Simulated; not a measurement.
# Run report: C₃₂S, geometry relaxation (part 1 of 5)

System: C₃₂S (slab, 33 atoms in the cell).
Method: DFT PBE, scalar-relativistic, plane waves, PAW, PAW set soft_1, spin-polarised.

The structure derives from an entry of the Crystallography Open Database. The input holds or restrains some coordinates. Forces given for the steps count only the free coordinates. Figures and captions count atoms from 1; the log counts them from 0 in places.

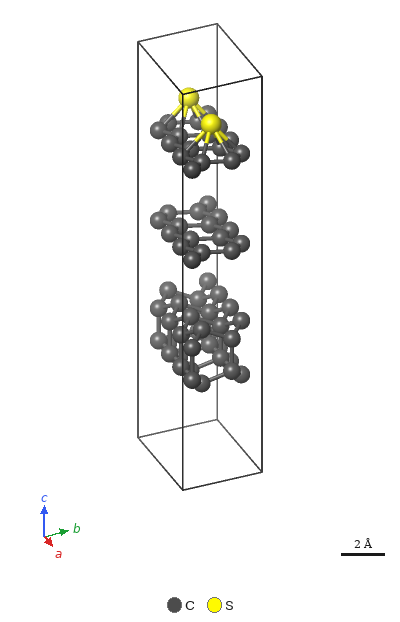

**Figure 1.** The structure as given in the input (ball-and-stick view of the 2 × 1 repeat of the cell, with the vacuum cut short, seen slightly off an axis). An atom can appear more than once, as a periodic image.

## Input
```yaml
crystal:
  lattice:
    - [5.0231639016, 0.0, 0.0]
    - [-2.5115819508, 4.3501875461, 0.0]
    - [0.0, 0.0, 26.2376458028]
  atoms:
    - { symbol: C, position: [0.1666666667, 0.3333333333, 0.1524527021] }
    - { symbol: C, position: [0.1666666667, 0.8333333333, 0.1524527021] }
    - { symbol: C, position: [0.6666666667, 0.3333333333, 0.1524527021] }
    - { symbol: C, position: [0.6666666667, 0.8333333333, 0.1524527021] }
    - { symbol: C, position: [0.3333333333, 0.1666666667, 0.1724419273] }
    - { symbol: C, position: [0.3333333333, 0.6666666667, 0.1724419273] }
    - { symbol: C, position: [0.8333333333, 0.1666666667, 0.1724419273] }
    - { symbol: C, position: [0.8333333333, 0.6666666667, 0.1724419273] }
    - { symbol: C, position: [0.3333333333, 0.1666666667, 0.2321154074] }
    - { symbol: C, position: [0.3333333333, 0.6666666667, 0.2321154074] }
    - { symbol: C, position: [0.8333333333, 0.1666666667, 0.2321154074] }
    - { symbol: C, position: [0.8333333333, 0.6666666667, 0.2321154074] }
    - { symbol: C, position: [0.1666666667, 0.3333333333, 0.2521046326] }
    - { symbol: C, position: [0.1666666667, 0.8333333333, 0.2521046326] }
    - { symbol: C, position: [0.6666666667, 0.3333333333, 0.2521046326] }
    - { symbol: C, position: [0.6666666667, 0.8333333333, 0.2521046326] }
    - { symbol: C, position: [0.1666666667, 0.3333333333, 0.3947290116] }
    - { symbol: C, position: [0.1666666667, 0.8333333333, 0.3947290116] }
    - { symbol: C, position: [0.6666666667, 0.3333333333, 0.3947290116] }
    - { symbol: C, position: [0.6666666667, 0.8333333333, 0.3947290116] }
    - { symbol: C, position: [0.3333333333, 0.1666666667, 0.3947698291] }
    - { symbol: C, position: [0.3333333333, 0.6666666667, 0.3947698291] }
    - { symbol: C, position: [0.8333333333, 0.1666666667, 0.3947698291] }
    - { symbol: C, position: [0.8333333333, 0.6666666667, 0.3947698291] }
    - { symbol: C, position: [0.3333333333, 0.1666666667, 0.5616984814] }
    - { symbol: C, position: [0.3333333333, 0.6666666667, 0.5616984814] }
    - { symbol: C, position: [0.8333333333, 0.1666666667, 0.5616984814] }
    - { symbol: C, position: [0.8333333333, 0.6666666667, 0.5616984814] }
    - { symbol: C, position: [0.1666666667, 0.3333333333, 0.5616680967] }
    - { symbol: C, position: [0.1666666667, 0.8333333333, 0.5616680967] }
    - { symbol: C, position: [0.6666666667, 0.3333333333, 0.5616680967] }
    - { symbol: C, position: [0.6666666667, 0.8333333333, 0.5616680967] }
    - { symbol: S, position: [0.5, 0.5, 0.6188374447], spin: 2.0 }
basis:
  ecutwfc: 420
kpoints:
  mp_grid: { grid: [6, 6, 1] }
hamiltonian:
  xc: pbe
  pseudopotentials: { kind: paw, paw: { folder: soft_1 } }
scf:
  occupations: { method: gaussian, width: 0.05 }
output:
  forces: true
  eigenvalues: true
  populations: true
magnetization:
  spin_polarized: true
relax:
  adjacent_minimum: "off"
  f_tol: 0.025
  max_steps: 16
  constraints:
    - { sites: [0, 1, 2, 3, 4, 5, 6, 7, 8, 9, 10, 11, 12, 13, 14, 15, 16, 17, 18, 19, 20, 21, 22, 23, 24, 25, 26, 27, 28, 29, 30, 31] }
    - { sites: [32], fix: xy }
efield:
  axis: 3
  dipole_correction: true
  ramp_width: 0.04
```

Machine: 4 threads of Intel Xeon @ 2.50GHz (Skylake/Cascade Lake), 32 GiB of memory available, shared host.

Launched with:
```bash
dft run input.yaml --threads 4 --pin off --max-ram 12288MiB --backend cpu --events-out ev --progress --plain --runs-dir out
```

## The program's output
```
Engine: dft, x86_64-unknown-linux-gnu
Pseudopotentials: kind: paw
Pseudopotential: C, paw, valence charge 4, recommended cutoff 420 eV (normal), [file]
Pseudopotential: S, paw, valence charge 6, recommended cutoff 420 eV (normal), [file]
Functional definition: PBE
  parameter kappa = 0.804
  parameter beta = 0.06672455060314922
  exchange = pbe_x(kappa = kappa, mu = beta*pi^2/3)
  correlation = pbe_c(beta = beta)
Crystal: 33 atoms, lattice volume = 573.337 Å³
Basis set: ecut = 420 eV, 11313 PW (Γ), exchange–correlation on 72×72×360 points (8 copies of the dense FFT grid, shifted against one another)
Bands: 101, of which v1, the nominal top of the filled ones, is band 67 counted from 1 (66 counted from 0)
Symmetry: 6 space group operations
k-points: 7 of 36 (time reversal used)
Non-local potential: C, projectors of the file, l = 0: 2, l = 1: 2, l = 2: 1
Non-local potential: S, projectors of the file, l = 0: 2, l = 1: 2, l = 2: 1
PAW form: soft (Blöchl's): semilocal exchange-correlation on the pseudo side does not see the compensation charge
PAW one-centre angular grid: C, 110 points (default); XC on 64 Gauss nodes
PAW one-centre angular grid: S, 110 points (default); XC on 64 Gauss nodes
Starting moments: Σ|m| = 2 μB on 1 of 33 sites
Initial wavefunctions: pseudopotential atomic-orbital guess
Functional: x = pbe(κ = 0.804, μ = 0.2195149727645171), c = pbe(β = 0.06672455060314922)
```
